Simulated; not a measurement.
**Run report: CuW$_{13}$S$_{26}$ (charge +1), single-point calculation (part 1 of 3)**

The run: single-point calculation of CuW$_{13}$S$_{26}$ (defect cell, 40 atoms in the cell, total charge +1). Method and program: DFT, PBE, plane waves, PAW, Ueff = 4 eV on W d, spin-polarised.

The structure derives from a Materials Project entry. Figures and captions count atoms from 1; the log counts them from 0 in places.

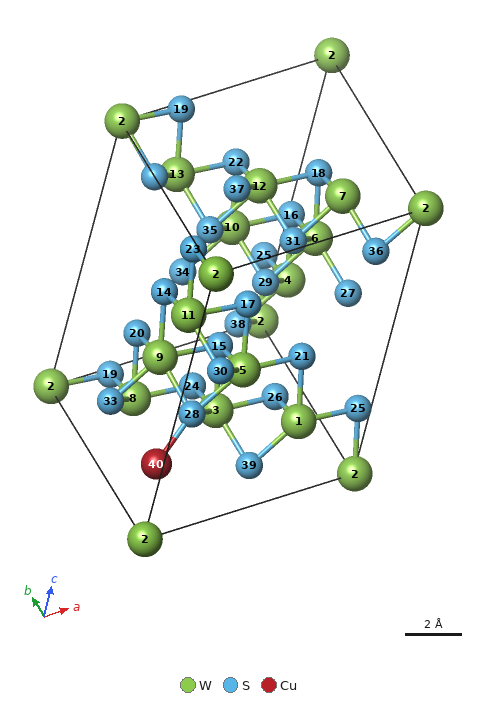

Figure 1. The structure (ball-and-stick view of the cell of the calculation, seen at an oblique angle; atoms are numbered from 1 in the order of the input). An atom can appear more than once, as a periodic image.

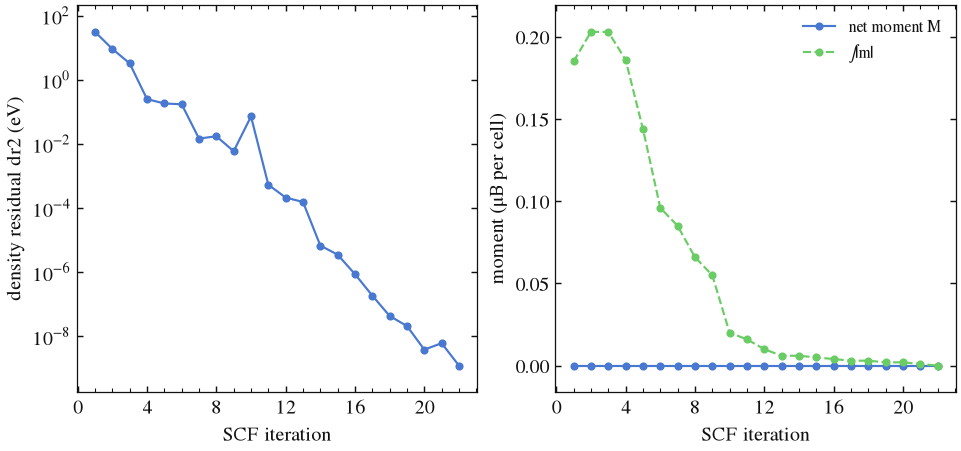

Figure 2. Convergence of the self-consistent field: density residual dr2 and magnetic moment against the SCF iteration. The residual comes down, with one marked jump up, by a factor of about 10, at step 10. The net moment stays at 0.0 μB per cell, and ∫|m| falls to zero.

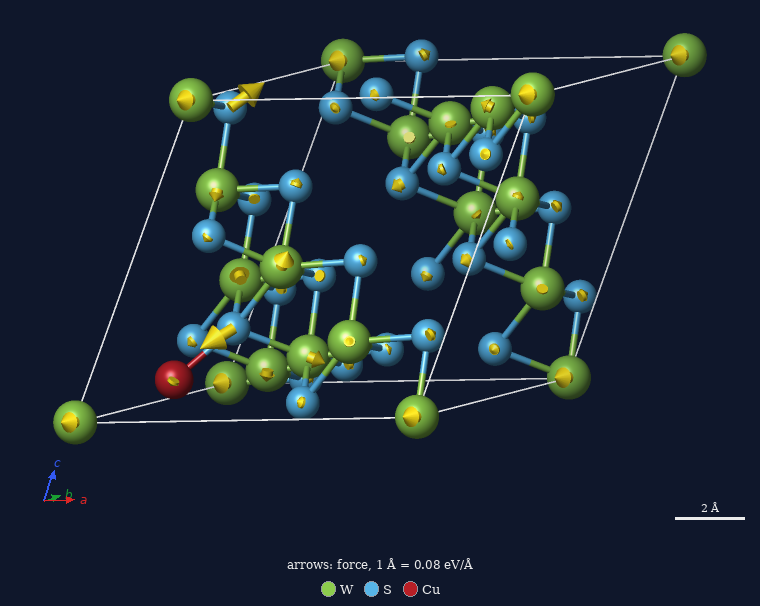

Figure 3. Forces on the atoms as yellow arrows (ball-and-stick view of the cell of the calculation, seen at an oblique angle). The largest act on S23 (0.10 eV/Å); S28 (0.10 eV/Å); W2, W5, W9 (0.05 eV/Å); W3 (0.04 eV/Å), among others. Atoms are counted from 1 in the order of the input and aren't labelled in the picture. The geometry is not a stationary point of this energy.

The input that produced these results follows, with the program's output.

Input file:
```yaml
crystal:
  lattice:
    - [-4.781620989, -4.601116942, 7.4744493696]
    - [6.375494652, -1.8404467768, 7.4744493696]
    - [-1.593873663, 6.4415637188, 7.4744493696]
  atoms:
    - { symbol: W, position: [0.6948282942, 0.0751749556, 0.2308720711] }
    - { symbol: W, position: [0.0044171002, -0.0034234263, 0.0026493035] }
    - { symbol: W, position: [0.4647557553, 0.3830906557, 0.1517968601] }
    - { symbol: W, position: [0.9255037297, 0.7670534044, 0.3084198907] }
    - { symbol: W, position: [0.3855006679, 0.1496168187, 0.4593469288] }
    - { symbol: W, position: [0.8498837025, 0.5368327752, 0.6169722688] }
    - { symbol: W, position: [0.7737878459, 0.3080484352, 0.9264147236] }
    - { symbol: W, position: [0.2338811424, 0.6899321943, 0.0772185334] }
    - { symbol: W, position: [0.1546743753, 0.4604490474, 0.3844213865] }
    - { symbol: W, position: [0.6178352207, 0.8437624133, 0.5381622014] }
    - { symbol: W, position: [0.083029535, 0.2301935349, 0.6934799817] }
    - { symbol: W, position: [0.541817485, 0.6139547641, 0.8462246455] }
    - { symbol: W, position: [0.3107772347, 0.9209764063, 0.7693668] }
    - { symbol: S, position: [0.1000820911, 0.4803709867, 0.6332654548] }
    - { symbol: S, position: [0.4042704443, 0.3990781088, 0.4018207185] }
    - { symbol: S, position: [0.8671428622, 0.787026821, 0.5575684715] }
    - { symbol: S, position: [0.3332361808, 0.1696876277, 0.7078729649] }
    - { symbol: S, position: [0.7909710775, 0.558286746, 0.8658602828] }
    - { symbol: S, position: [0.2545073553, 0.9387301034, 0.0192880949] }
    - { symbol: S, position: [0.1752100471, 0.7087381006, 0.3267993338] }
    - { symbol: S, position: [0.6341363072, 0.0939149352, 0.4802450022] }
    - { symbol: S, position: [0.5604311228, 0.863565902, 0.7872621998] }
    - { symbol: S, position: [0.0266321797, 0.2458817345, 0.9478077165] }
    - { symbol: S, position: [0.4833214392, 0.6319605976, 0.0960132792] }
    - { symbol: S, position: [0.9439288204, 0.0163124824, 0.2521592641] }
    - { symbol: S, position: [0.7123692052, 0.3249592301, 0.1760818268] }
    - { symbol: S, position: [0.9580953603, 0.3375639576, 0.4975840766] }
    - { symbol: S, position: [0.2620706354, 0.2649053385, 0.2566533177] }
    - { symbol: S, position: [0.7282260766, 0.6444730604, 0.4185491789] }
    - { symbol: S, position: [0.1864919999, 0.0306297029, 0.5733556726] }
    - { symbol: S, position: [0.6530075242, 0.4143706723, 0.7272873068] }
    - { symbol: S, position: [0.1120757605, 0.8000769348, 0.8794458807] }
    - { symbol: S, position: [0.0344279609, 0.5694500783, 0.1856610967] }
    - { symbol: S, position: [0.497733572, 0.9516171962, 0.3386467141] }
    - { symbol: S, position: [0.4199017979, 0.7224206083, 0.6482225605] }
    - { symbol: S, position: [0.8841884515, 0.110260412, 0.8048251196] }
    - { symbol: S, position: [0.3430658394, 0.4927226753, 0.9541440563] }
    - { symbol: S, position: [0.8051133252, 0.8769425733, 0.1095131287] }
    - { symbol: S, position: [0.5768950171, 0.1851935141, 0.0304207327] }
    - { symbol: Cu, position: [0.1436041787, 0.2597916743, 0.1003375526], spin: 2.0 }
  host:
    lattice:
      - [1.593873663, 0.9202233884, 7.4744493696]
      - [-1.593873663, 0.9202233884, 7.4744493696]
      - [0.0, -1.8404467768, 7.4744493696]
    atoms:
      - { symbol: W, position: [0.0006774491, 0.0006774491, 0.0006774491] }
      - { symbol: S, position: [0.4040742703, 0.4040742703, 0.4040742703] }
      - { symbol: S, position: [0.2639482806, 0.2639482806, 0.2639482806] }
total_charge: 1
basis:
  ecutwfc: 420
  xc_grid: 2
kpoints:
  mp_grid: { grid: [2, 2, 2], shift: [0.5, 0.5, 0.5] }
hamiltonian:
  xc: pbe
  hubbard: { sites: [{ species: W, l: d, u_eff: 4.0 }], double_counting: fll }
scf:
  occupations: { method: gaussian, width: 0.01 }
output:
  forces: true
  eigenvalues: true
magnetization:
  spin_polarized: true
```

Run as:
```bash
dft run input.yaml --threads 4 --pin off --max-ram 10240MiB --backend cpu --events-out ev --progress --plain --runs-dir out
```

Output:
```
W: projections on atomic orbitals take those of the free atom [Kr 4d10 4f14] 5s2 5p6 5d4 6s2, of charge +0.00 (hamiltonian.pseudopotentials.projection_atoms); the dataset's partial waves leave at most 6.5e-5 of an orbital's norm unspanned inside its sphere
S: projections on atomic orbitals take those of the free atom [Ne] 3s2 3p4, of charge +0.00 (hamiltonian.pseudopotentials.projection_atoms); the dataset's partial waves leave at most 1.6e-7 of an orbital's norm unspanned inside its sphere
Cu: projections on atomic orbitals take those of the free atom [Ne] 3s2 3p6 3d10 4s1, of charge +0.00 (hamiltonian.pseudopotentials.projection_atoms); the dataset's partial waves leave at most 2.0e-6 of an orbital's norm unspanned inside its sphere
Engine: dft, x86_64-unknown-linux-gnu
Pseudopotentials: kind: paw
Pseudopotential: W, paw, valence charge 14, recommended cutoff 420 eV (normal), W.paw
Pseudopotential: S, paw, valence charge 6, recommended cutoff 420 eV (normal), S.paw
Pseudopotential: Cu, paw, valence charge 19, recommended cutoff 420 eV (normal), Cu.paw
Functional definition: PBE
  parameter kappa = 0.804
  parameter beta = 0.06672455060314922
  exchange = pbe_x(kappa = kappa, mu = beta*pi^2/3)
  correlation = pbe_c(beta = beta)
Crystal: 40 atoms, lattice volume = 855.108 Å³
Basis set: ecut = 420 eV, 16705 PW (Γ), exchange–correlation on 144×144×144 points (8 copies of the dense FFT grid, shifted against one another)
Bands: 219, of which v1, the nominal top of the filled ones, is band 178 counted from 1 (177 counted from 0)
Symmetry: 1 space group operations
Space group: P1 (ITA 1), of the structure as read, at distance tolerance 9.5e-5 Å
Magnetic group: BNS 1.1 (UNI 1), of the structure as read, at distance tolerance 9.5e-5 Å
k-points: 4 of 8 (time reversal used)
Non-local potential: W, projectors of the file, l = 0: 3, l = 1: 2, l = 2: 2, l = 3: 1
Non-local potential: S, projectors of the file, l = 0: 2, l = 1: 2, l = 2: 2
Non-local potential: Cu, projectors of the file, l = 0: 3, l = 1: 2, l = 2: 3, l = 3: 1
PAW form: soft (Blöchl's): semilocal exchange-correlation on the pseudo side does not see the compensation charge
PAW one-centre angular grid: W, 590 points (default); XC on 64 Gauss nodes
PAW one-centre angular grid: S, 110 points (default); XC on 64 Gauss nodes
PAW one-centre angular grid: Cu, 590 points (default); XC on 64 Gauss nodes
Initial density: superposition of atomic densities (chi_scale 0.1, normalization cell, long waves kept (reshape's long-wave potential 0.28 eV rms))
Starting moments: Σ|m| = 2 μB on 1 of 40 sites
Initial wavefunctions: pseudopotential atomic-orbital guess
Functional: x = pbe(κ = 0.804, μ = 0.2195149727645171), c = pbe(β = 0.06672455060314922)
```

Timing: the run behind this (40 atoms in its input) took 1.8 min of wall time on 4 threads of virtual AMD Turin (Zen 5), with a peak memory of 4.1 GiB. The machine was shared with other jobs. The program was a development build.
